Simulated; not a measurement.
# Structure of Ta₂Si

Ta₂Si (space group I4/mcm, No. 140), with a = 6.090 Å and c = 5.015 Å. This is the relaxed structure, by LDA.

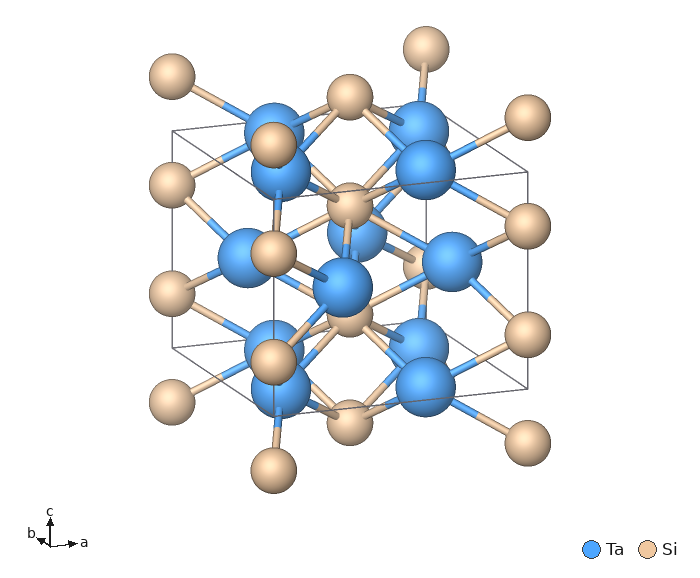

Thin lines mark the conventional cell. Atoms beyond the cell are drawn where they complete the neighbours of those inside.

Around each Ta lie four Si, 2.60 Å away. Each Si is bound to eight Ta. Taken together, the bonds run through the whole crystal in three dimensions.

The conventional cell holds 4 formula units in 186.0 Å³, which makes a density of 13.93 g/cm³. The structure is taken as given: this run doesn't tell whether it is the form that the compound takes at room conditions.

The run (cell relaxation, LDA, Ta2Si, 6 atoms, k-mesh 8×8×8, cutoff 420 eV) took 19 s on 3 threads of Intel Xeon at 2.30GHz, shared host.
